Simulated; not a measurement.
# The (110) face of fcc Ir (12-atom slab): surface electronic structure

How far below the vacuum do the levels of the (110) face of fcc Ir (12-atom slab) lie, and where along the normal do they sit? Spin–orbit coupling is left out of the bands unless a step names it.

Main program and level: unnamed code; DFT, PBEsol, plane-wave PAW, default files, scalar-relativistic.

## (1) Starting point

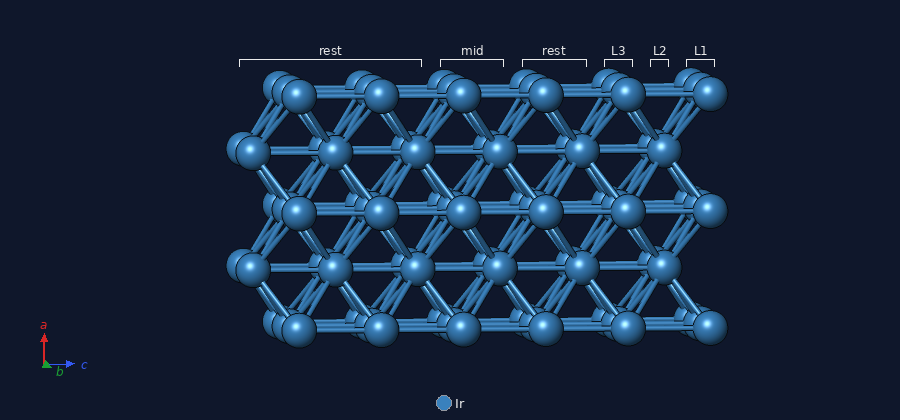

The cell as given, from the side, with the c axis across the page (iridium blue). 2×2×1 cells are drawn. Some periodic images of atoms are drawn too.

The cell holds 12 atoms: 12 Ir. Its edges and angles: a = 3.831 Å, b = 2.709 Å, c = 27.900 Å, α = 90.0°, β = 90.0°, γ = 90.0°. It derives from Ir. How the cell was made: stoichiometric; both faces alike. Regions: L1, 1 atom (1 Ir); L2, 1 atom (1 Ir); L3, 1 atom (1 Ir); mid, 2 atoms (2 Ir); rest, 7 atoms (7 Ir). Vacuum lies along c.

## (2) Relaxing the atoms

The cut or typed positions aren't at rest, and spectra shift with geometry, so the relaxation comes first. 4 atoms are held to stand for the bulk.

input.yaml reads:

```yaml
crystal:
  lattice:
    - [3.8312, 0.0, 0.0]
    - [0.0, 2.7090675001, 0.0]
    - [0.0, 0.0, 27.8998712505]
  atoms:
    - { symbol: Ir, position: [1.0, 0.0, 0.767024014] }
    - { symbol: Ir, position: [0.5, 0.5, 0.718474194] }
    - { symbol: Ir, position: [1.0, 0.0, 0.669924373] }
    - { symbol: Ir, position: [0.5, 0.5, 0.621374552] }
    - { symbol: Ir, position: [1.0, 0.0, 0.572824731] }
    - { symbol: Ir, position: [0.5, 0.5, 0.52427491] }
    - { symbol: Ir, position: [1.0, 0.0, 0.47572509] }
    - { symbol: Ir, position: [0.5, 0.5, 0.427175269] }
    - { symbol: Ir, position: [1.0, 0.0, 0.378625448] }
    - { symbol: Ir, position: [0.5, 0.5, 0.330075627] }
    - { symbol: Ir, position: [1.0, 0.0, 0.281525806] }
    - { symbol: Ir, position: [0.5, 0.5, 0.232975986] }
kpoints:
  mp_grid: { grid: [8, 12, 1] }
scf:
  occupations: { method: fermi_dirac, width: 0.05 }
  n_extra_bands: 11
hamiltonian:
  xc: pbesol
  pseudopotentials: { kind: paw }
output:
  forces: true
  write_potential: true
  volumetric_format: []
relax:
  f_tol: 0.03
  max_steps: 45
  constraints: [{ sites: [4, 5, 6, 7] }]
```

Run with:

```console
$ dft run input.yaml --threads 4 --pin off --max-ram 12288MiB --backend cpu --events-out ev --progress --plain --runs-dir out
```

Numbers of over 12 decimals in the logs are rounded to 6 here.

Output:

```text
scf.n_extra_bands = 11 over 102 filled bands (N_el = 204.0): the run solves 113 bands
Engine: dft, aarch64-unknown-linux-gnu
Pseudopotentials: kind: paw
Pseudopotential: Ir, paw, valence charge 17, recommended cutoff 420 eV (normal), Ir.paw
Functional definition: PBEsol
  exchange = pbesol_x
  correlation = pbesol_c
Crystal: 12 atoms, lattice volume = 289.572 Å³
Basis set: ecut = 420 eV, 5681 PW (Γ), exchange–correlation on 54×40×384 points (8 copies of the dense FFT grid, shifted against one another)
Bands: 113, of which v1, the nominal top of the filled ones, is band 102 counted from 1 (101 counted from 0)
Symmetry: 8 space group operations
Space group: Pmmn (ITA 59), of the structure as read, at distance tolerance 6.6e-5 Å
k-points: 35 of 96
Non-local potential: Ir, projectors of the file, l = 0: 3, l = 1: 2, l = 2: 2, l = 3: 1
PAW form: soft (Blöchl's): semilocal exchange-correlation on the pseudo side does not see the compensation charge
PAW frozen core: Ir, regenerated for the run's functional, and the local potential with it (the file was generated under x = pbe(κ = 0.804, μ = 0.219515), c = pbe(β = 0.066725))
PAW one-centre angular grid: Ir, 590 points (default); XC on 64 Gauss nodes
Initial density: superposition of atomic densities (neutral atoms: chi_scale 0, normalization atom), corrected by the library's trained network
Initial wavefunctions: pseudopotential atomic-orbital guess
Functional: x = pbesol(κ = 0.804, μ = 0.123457), c = pbesol(β = 0.046)
SCF iter   1: F=—  HF=-141584.048388 eV  |F-HF|=—  |Δ(HF+E_count)|=         —  Δρ=1.70e-2  dr2=2.13e1  ethr=1.77e-3  ⟨swp⟩=7.0  Hψ=15844  notcnv=0  defer=1
preconditioner: auto → LDOS  [metal: Δε(μ)=0.013 eV  Ē_g=4.814 eV  σ=0.050 eV  W_gap=0.07  n_scr=74 (ndim 8)  ℏωp=22.7 eV  f_vac=0.369  D(μ)=13.50/eV (n_scr^D=116)  β→1.0]
SCF iter   2: F=—  HF=-141583.842309 eV  |F-HF|=—  |Δ(HF+E_count)|=   2.06e-1  Δρ=4.51e-3  dr2=6.71e-2  ethr=1.77e-3  ⟨swp⟩=1.7  Hψ=4826  notcnv=0  defer=3
SCF iter   3: F=—  HF=-141583.831275 eV  |F-HF|=—  |Δ(HF+E_count)|=   1.10e-2  Δρ=2.24e-3  dr2=1.61e-2  ethr=3.29e-5  ⟨swp⟩=3.6  Hψ=10209  notcnv=0  defer=8
SCF iter   4: F=—  HF=-141583.826782 eV  |F-HF|=—  |Δ(HF+E_count)|=   4.49e-3  Δρ=2.44e-4  dr2=1.45e-3  ethr=7.90e-6  ⟨swp⟩=2.3  Hψ=6330  notcnv=0  defer=8
SCF iter   5: F=—  HF=-141583.826752 eV  |F-HF|=—  |Δ(HF+E_count)|=   2.97e-5  Δρ=1.66e-4  dr2=1.86e-4  ethr=7.12e-7  ⟨swp⟩=2.5  Hψ=6145  notcnv=0  defer=8
SCF iter   6: F=—  HF=-141583.826712 eV  |F-HF|=—  |Δ(HF+E_count)|=   4.07e-5  Δρ=5.87e-5  dr2=2.51e-5  ethr=9.10e-8  ⟨swp⟩=2.5  Hψ=6525  notcnv=0  defer=8
SCF iter   7: F=-141583.826711 eV  HF=-141583.826712 eV  |F-HF|=7.14e-7  |Δ(HF+E_count)|=   1.87e-7  Δρ=2.07e-5  dr2=3.01e-6  ethr=1.10e-8  ⟨swp⟩=13.1  Hψ=38724  notcnv=0
SCF 1 converged in 7 iterations: F = -141583.826711 eV  dr2 = 3.01e-6
  Residual-converged pass: ⟨swp⟩=1.0  Hψ=4097  notcnv=0  max |occ|·‖R‖ = 7.0e-9 eV (tolerance 1.0e-8 eV)  dr2=3.01e-6  dr2_onsite=3.46e-8  max |Δocc| = 3.6e-10
  greatest PAW one-centre occupation: 1.000 electrons in one spin orbital (limit 2), on the Ir atom at site 7 (counted from 0), in its partial waves of l = 0
relax step   1: F+E_penalty+E_count = -141583.82671106 eV  Δ(F+E_penalty+E_count) = +0.000e0 eV  max|allowed force component| = 1.689e0 eV/Å  Δτ_max = 0.0000 Å  (7 SCF iters, dr2 threshold 2.25e-5 eV, accepted)
Initial density: handed on by an earlier stage of this run
Initial wavefunctions: those handed on with the density
SCF iter   1: F=—  HF=-141584.159855 eV  |F-HF|=—  |Δ(HF+E_count)|=         —  Δρ=1.82e-2  dr2=7.17e0  ethr=3.10e-3  ⟨swp⟩=4.9  Hψ=9223  notcnv=0  defer=4
preconditioner: auto → LDOS  [metal: Δε(μ)=0.038 eV  Ē_g=4.967 eV  σ=0.050 eV  W_gap=0.18  n_scr=74 (ndim 8)  ℏωp=22.7 eV  f_vac=0.380  D(μ)=11.99/eV (n_scr^D=88)  β→1.0]
SCF iter   2: F=—  HF=-141584.035997 eV  |F-HF|=—  |Δ(HF+E_count)|=   1.24e-1  Δρ=6.92e-3  dr2=2.22e-1  ethr=3.10e-3  ⟨swp⟩=1.7  Hψ=4842  notcnv=0  defer=4
SCF iter   3: F=—  HF=-141583.996236 eV  |F-HF|=—  |Δ(HF+E_count)|=   3.98e-2  Δρ=3.28e-3  dr2=8.30e-2  ethr=1.09e-4  ⟨swp⟩=3.0  Hψ=8930  notcnv=0  defer=6
SCF iter   4: F=—  HF=-141583.977242 eV  |F-HF|=—  |Δ(HF+E_count)|=   1.90e-2  Δρ=8.70e-4  dr2=6.80e-3  ethr=4.07e-5  ⟨swp⟩=2.0  Hψ=6250  notcnv=0  defer=6
SCF iter   5: F=—  HF=-141583.977257 eV  |F-HF|=—  |Δ(HF+E_count)|=   1.44e-5  Δρ=2.93e-4  dr2=4.09e-4  ethr=3.33e-6  ⟨swp⟩=2.0  Hψ=5686  notcnv=0  defer=6
SCF iter   6: F=-141583.977270 eV  HF=-141583.977275 eV  |F-HF|=4.91e-6  |Δ(HF+E_count)|=   1.78e-5  Δρ=6.44e-5  dr2=1.38e-5  ethr=4.90e-8  ⟨swp⟩=12.7  Hψ=43712  notcnv=0
SCF 2 converged in 6 iterations: F = -141583.977270 eV  dr2 = 1.38e-5
  greatest PAW one-centre occupation: 1.000 electrons in one spin orbital (limit 2), on the Ir atom at site 10 (counted from 0), in its partial waves of l = 0
relax step   2: F+E_penalty+E_count = -141583.97726975 eV  Δ(F+E_penalty+E_count) = -1.506e-1 eV  max|allowed force component| = 1.441e0 eV/Å  Δτ_max = 0.1947 Å  (6 SCF iters, dr2 threshold 1.00e-4 eV, accepted)
iter 1 solved again at ethr=1.66e-4 eV; its pass at ethr=3.10e-3 eV (dr2=3.40e-1 eV) is discarded
SCF iter   1: F=—  HF=-141584.125108 eV  |F-HF|=—  |Δ(HF+E_count)|=         —  Δρ=4.92e-3  dr2=3.58e-1  ethr=1.66e-4  ⟨swp⟩=1.8  Hψ=12794  notcnv=0  defer=6
preconditioner: auto → LDOS  [metal: Δε(μ)=0.011 eV  Ē_g=4.919 eV  σ=0.050 eV  W_gap=0.05  n_scr=74 (ndim 8)  ℏωp=22.7 eV  f_vac=0.378  D(μ)=11.93/eV (n_scr^D=88)  β→1.0]
SCF iter   2: F=—  HF=-141584.117075 eV  |F-HF|=—  |Δ(HF+E_count)|=   8.03e-3  Δρ=2.00e-3  dr2=1.98e-2  ethr=1.66e-4  ⟨swp⟩=2.1  Hψ=5863  notcnv=0  defer=6
SCF iter   3: F=—  HF=-141584.115232 eV  |F-HF|=—  |Δ(HF+E_count)|=   1.84e-3  Δρ=1.27e-3  dr2=1.45e-2  ethr=9.71e-6  ⟨swp⟩=3.1  Hψ=8882  notcnv=0  defer=6
SCF iter   4: F=—  HF=-141584.112029 eV  |F-HF|=—  |Δ(HF+E_count)|=   3.20e-3  Δρ=3.68e-4  dr2=1.46e-3  ethr=7.09e-6  ⟨swp⟩=2.0  Hψ=5843  notcnv=0  defer=6
SCF iter   5: F=—  HF=-141584.111811 eV  |F-HF|=—  |Δ(HF+E_count)|=   2.18e-4  Δρ=8.32e-5  dr2=6.00e-5  ethr=7.18e-7  ⟨swp⟩=2.1  Hψ=5949  notcnv=0  defer=6
SCF iter   6: F=-141584.111803 eV  HF=-141584.111804 eV  |F-HF|=1.35e-6  |Δ(HF+E_count)|=   6.75e-6  Δρ=2.51e-5  dr2=2.40e-6  ethr=2.94e-8  ⟨swp⟩=13.9  Hψ=44561  notcnv=0
SCF 3 converged in 6 iterations: F = -141584.111803 eV  dr2 = 2.40e-6
relax step   3: F+E_penalty+E_count = -141584.11180252 eV  Δ(F+E_penalty+E_count) = -1.345e-1 eV  max|allowed force component| = 1.562e-1 eV/Å  Δτ_max = 0.0485 Å  (6 SCF iters, dr2 threshold 1.00e-4 eV, accepted)
SCF iter   1: F=—  HF=-141584.117326 eV  |F-HF|=—  |Δ(HF+E_count)|=         —  Δρ=1.66e-3  dr2=4.48e-2  ethr=2.26e-4  ⟨swp⟩=2.6  Hψ=6987  notcnv=0  defer=6
preconditioner: auto → LDOS  [metal: Δε(μ)=0.024 eV  Ē_g=4.904 eV  σ=0.050 eV  W_gap=0.12  n_scr=74 (ndim 8)  ℏωp=22.7 eV  f_vac=0.376  D(μ)=12.31/eV (n_scr^D=88)  β→1.0]
SCF iter   2: F=—  HF=-141584.116219 eV  |F-HF|=—  |Δ(HF+E_count)|=   1.11e-3  Δρ=5.83e-4  dr2=1.95e-3  ethr=2.20e-5  ⟨swp⟩=2.0  Hψ=5593  notcnv=0  defer=6
SCF iter   3: F=—  HF=-141584.116180 eV  |F-HF|=—  |Δ(HF+E_count)|=   3.91e-5  Δρ=4.93e-4  dr2=2.01e-3  ethr=9.57e-7  ⟨swp⟩=3.0  Hψ=8944  notcnv=0  defer=6
SCF iter   4: F=—  HF=-141584.115673 eV  |F-HF|=—  |Δ(HF+E_count)|=   5.07e-4  Δρ=7.77e-5  dr2=3.67e-5  ethr=9.57e-7  ⟨swp⟩=2.0  Hψ=5988  notcnv=0  defer=6
SCF iter   5: F=—  HF=-141584.115297 eV  |F-HF|=—  |Δ(HF+E_count)|=   3.76e-4  Δρ=2.64e-5  dr2=4.87e-6  ethr=1.80e-8  ⟨swp⟩=2.9  Hψ=7847  notcnv=0  defer=6
SCF iter   6: F=-141584.115298 eV  HF=-141584.115298 eV  |F-HF|=1.13e-7  |Δ(HF+E_count)|=   4.65e-7  Δρ=7.29e-6  dr2=2.60e-7  ethr=7.48e-10  ⟨swp⟩=12.2  Hψ=36256  notcnv=0
SCF 4 converged in 6 iterations: F = -141584.115298 eV  dr2 = 2.60e-7
relax step   4: F+E_penalty+E_count = -141584.11529754 eV  Δ(F+E_penalty+E_count) = -3.495e-3 eV  max|allowed force component| = 5.616e-2 eV/Å  Δτ_max = 0.0183 Å  (6 SCF iters, dr2 threshold 1.53e-6 eV, accepted)
SCF iter   1: F=—  HF=-141584.116163 eV  |F-HF|=—  |Δ(HF+E_count)|=         —  Δρ=4.19e-4  dr2=1.88e-3  ethr=9.85e-6  ⟨swp⟩=2.0  Hψ=6864  notcnv=0  defer=6
preconditioner: auto → LDOS  [metal: Δε(μ)=0.022 eV  Ē_g=4.907 eV  σ=0.050 eV  W_gap=0.11  n_scr=74 (ndim 8)  ℏωp=22.7 eV  f_vac=0.377  D(μ)=12.36/eV (n_scr^D=88)  β→1.0]
SCF iter   2: F=—  HF=-141584.116137 eV  |F-HF|=—  |Δ(HF+E_count)|=   2.61e-5  Δρ=2.02e-4  dr2=2.00e-4  ethr=9.20e-7  ⟨swp⟩=2.1  Hψ=6053  notcnv=0  defer=6
SCF iter   3: F=—  HF=-141584.116118 eV  |F-HF|=—  |Δ(HF+E_count)|=   1.82e-5  Δρ=8.20e-5  dr2=6.38e-5  ethr=9.83e-8  ⟨swp⟩=3.0  Hψ=7916  notcnv=0  defer=6
SCF iter   4: F=—  HF=-141584.115732 eV  |F-HF|=—  |Δ(HF+E_count)|=   3.86e-4  Δρ=2.73e-5  dr2=5.15e-6  ethr=3.13e-8  ⟨swp⟩=2.1  Hψ=5881  notcnv=0  defer=6
SCF iter   5: F=—  HF=-141584.115732 eV  |F-HF|=—  |Δ(HF+E_count)|=   2.69e-7  Δρ=6.74e-6  dr2=2.77e-7  ethr=2.53e-9  ⟨swp⟩=2.1  Hψ=5745  notcnv=0  defer=6
SCF iter   6: F=-141584.115732 eV  HF=-141584.115732 eV  |F-HF|=1.71e-8  |Δ(HF+E_count)|=   1.42e-7  Δρ=2.47e-6  dr2=3.38e-8  ethr=4.90e-11  ⟨swp⟩=11.4  Hψ=33169  notcnv=0
SCF 5 converged in 6 iterations: F = -141584.115732 eV  dr2 = 3.38e-8
relax step   5: F+E_penalty+E_count = -141584.11573231 eV  Δ(F+E_penalty+E_count) = -4.348e-4 eV  max|allowed force component| = 6.399e-3 eV/Å  Δτ_max = 0.0043 Å  (6 SCF iters, accepted)
NSCF: frozen V_eff on 35 k-points
the band table was solved once a step of the walk had ended and its energy, with any forces and stress, was formed, with the checks that follow a solve (16670 applications of the Hamiltonian). They found nothing against the state; the energy, forces and stress were not computed again (output.eigenvalues in the input reference)
WARN: The output density's exchange-correlation potential varies sharply where the density is thin. Do not read a vacuum level from v_tot or v_xc, or from such a field of the output density. On a cell that repeats whose density bears no net charge and no dipole along the vacuum's axis use v_es (v_loc + v_h of the components); under efield.dipole_correction with no amplitude use v_es + v_field, which holds any externa [...]
SCF converged after 6 iterations
Free energy (F): -141584.115732 eV
Harris-Foulkes:  -141584.115732 eV  (|F-HF|=1.71e-8)
Internal energy: -141584.011421 eV  (E = F + TS)
E sigma→0 (E₀):  -141584.063576 eV
Entropy (-TS):   -0.104312 eV (-8.693 meV/atom)
Fermi energy:    12.920132 eV
--- Per-component energies (eV) ---
  E_band       = -3595.063653
  E_kinetic    = 7475.105945
  E_local      = -313744.484110  (includes V_loc(G=0)·N_el)
  E_nonlocal   = 913.383819
  E_hartree    = 154083.335096
  E_xc         = -3193.618220
  E_vxc        = -3590.457419  (∫ρ·V_xc dr)
  E_paw        = -109065.518952  (= ΣΔE_a)
  E_vpaw       = -2815.335320  (= ΣTr[D̂ρ^β])
  E_aug_tail   = 0.000659  (compensation charges beyond the density's cutoff)
  E_ewald      = 121944.600925
  E_core_change = 3.183417  (= ΣΔE_core)
  E_smearing   = -0.104312  (= −TS)
  E_closure    = 0.000000  (closes the sum)
  Σ components = -141584.115732   (vs F -141584.115732, Δ=0.00e0)
--- Forces (eV/Å), atoms counted from 1 ---
  atom   1  Ir     0.00000000     0.00000000    -0.00470995
  atom   2  Ir     0.00000000    -0.00000000     0.00314203
  atom   3  Ir     0.00000000     0.00000000    -0.00639882
  atom   4  Ir     0.00000000     0.00000000     0.00625904
  atom   5  Ir     0.00000000     0.00000000     0.11314031
  atom   6  Ir     0.00000000     0.00000000     0.12431584
  atom   7  Ir     0.00000000     0.00000000    -0.12431584
  atom   8  Ir     0.00000000     0.00000000    -0.11314031
  atom   9  Ir     0.00000000     0.00000000    -0.00625904
  atom  10  Ir     0.00000000     0.00000000     0.00639882
  atom  11  Ir     0.00000000    -0.00000000    -0.00314203
  atom  12  Ir     0.00000000     0.00000000     0.00470995
  max |Σ_I F_I| component: 7.81e-18 eV/Å
--- Band table (eV; the first three rows and the last of 35) ---
  k-point 0: bands = [... 98 lower, 11.7620, 12.0866, 12.1020, 12.1227, 12.2082, 12.7118, 12.8647, 12.8937, ... 7 higher]
  k-point 1: bands = [... 98 lower, 11.8264, 11.9187, 12.0456, 12.3018, 12.3503, 12.5630, 12.9691, 13.1439, ... 7 higher]
  k-point 2: bands = [... 98 lower, 12.0372, 12.0813, 12.1367, 12.3585, 12.4236, 12.6227, 12.8345, 12.8609, ... 7 higher]
  k-point 34: bands = [... 98 lower, 13.5390, 13.5390, 13.6748, 13.6748, 13.7553, 13.7553, 13.8722, 13.8722, ... 7 higher]
--- Relaxed structure (5 steps of the walk, 5 accepted, 0 SCFs on fresh bases) ---
  F+E_penalty+E_count = -141584.11573231 eV   max|allowed force component| = 6.399e-3 eV/Å
  atoms:
    - { symbol: Ir, position: [1.000000, 0.0, 0.761790] }
    - { symbol: Ir, position: [0.500000, 0.500000, 0.719873] }
    - { symbol: Ir, position: [1.000000, 0, 0.668742] }
    - { symbol: Ir, position: [0.500000, 0.500000, 0.620779] }
    - { symbol: Ir, position: [1.000000, 0.0, 0.572825] }
    - { symbol: Ir, position: [0.500000, 0.500000, 0.524275] }
    - { symbol: Ir, position: [1.000000, 0.0, 0.475725] }
    - { symbol: Ir, position: [0.500000, 0.500000, 0.427175] }
    - { symbol: Ir, position: [1.000000, 0, 0.379221] }
    - { symbol: Ir, position: [0.500000, 0.500000, 0.331258] }
    - { symbol: Ir, position: [1.000000, 0, 0.280127] }
    - { symbol: Ir, position: [0.500000, 0.500000, 0.238210] }
```

The job ended after 93 s (4 threads of Arm Neoverse V1, shared host; peak memory 1.4 GiB; 6.2 min of CPU time).

Step by step:

```
step  energy less that of the first step (eV)  largest force component (eV/Å)
   1                                   0.0000                          1.6893
   2                                  -0.1506                          1.4412
   3                                  -0.2851                          0.1562
   4                                  -0.2886                          0.0562
   5                                  -0.2890                          0.0064
```

The run keeps the 8 symmetry operations that it works with, so distortions that break them were not tested.

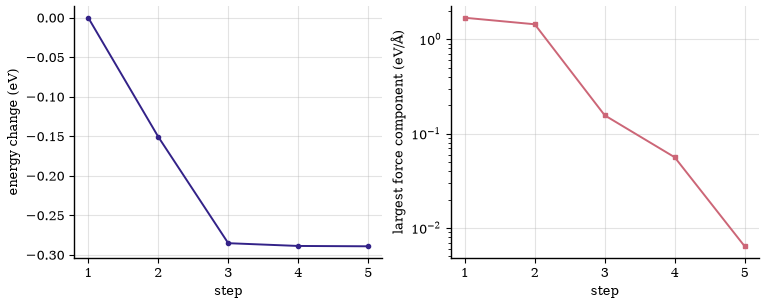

Energy and largest force along the relaxation.

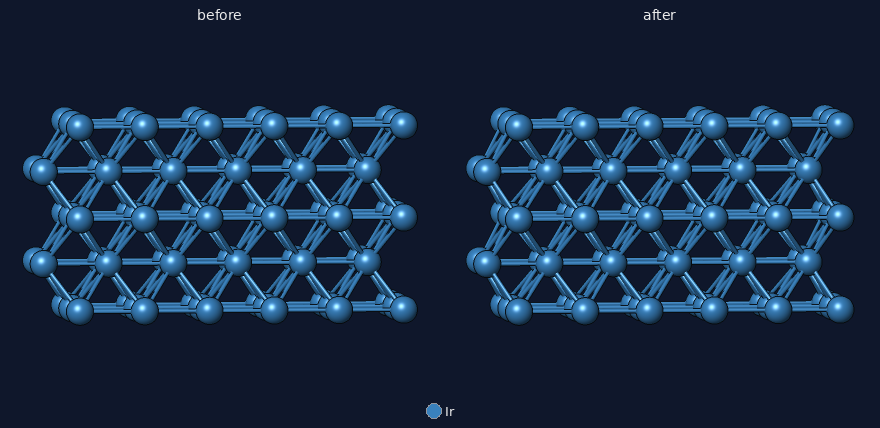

The structure before and after the relaxation, drawn at the same scale.

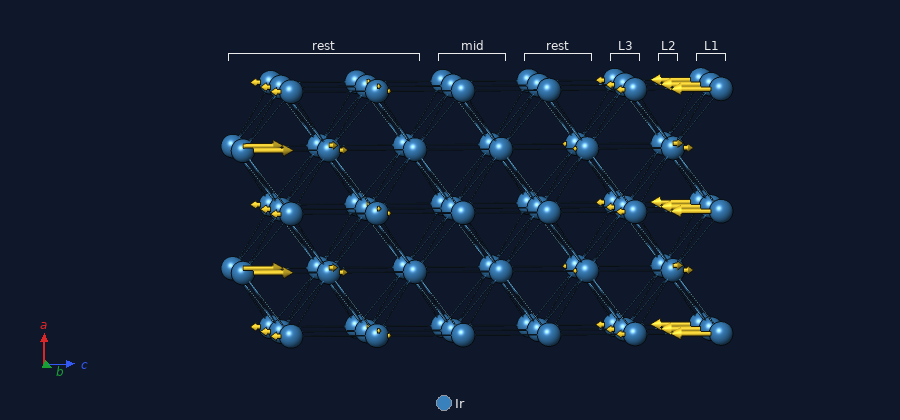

Displacements in the relaxation, exaggerated; the longest in the cell stands for 0.15 Å. 2×2×1 cells are drawn. Some periodic images of atoms are drawn too.

The atoms that moved most (Å):

```
atom     dx     dy      dz  length
 Ir1  0.000  0.000  -0.146   0.146
Ir12  0.000  0.000   0.146   0.146
Ir11  0.000  0.000  -0.039   0.039
 Ir2  0.000  0.000   0.039   0.039
 Ir3  0.000  0.000  -0.033   0.033
Ir10  0.000  0.000   0.033   0.033
 Ir4  0.000  0.000  -0.017   0.017
 Ir9  0.000  0.000   0.017   0.017
```

Numbers from this step:

```yaml
free_energy: -141584.1157 eV
energy_at_zero_smearing: -141584.0636 eV
smearing_term_ts: 0.1043 eV
fermi_energy: 12.92 eV
symmetry_operations: 8
work_function_upper_face: 5.070 eV
work_function_lower_face: 5.070 eV
```

The relaxation ends 24 meV an atom lower, with a largest force component of 0.0064 eV/Å on the free atoms.

(Continued in part 2 of 3.)

[Logs are printed without paths, hosts, clocks, repeated set-up lines and the standing remarks that a program may print on its own settings, such as how far it seeks lower states.]

[Hosts, paths, dates, database ids (printed as entryN), source tags and the programs' standing remarks are cut or masked in the printed files.]

[Maps of the electrostatic potential energy from the program leave out the sawtooth potential of an applied field or a dipole correction, so their vacuum need not be flat; work functions include it.]
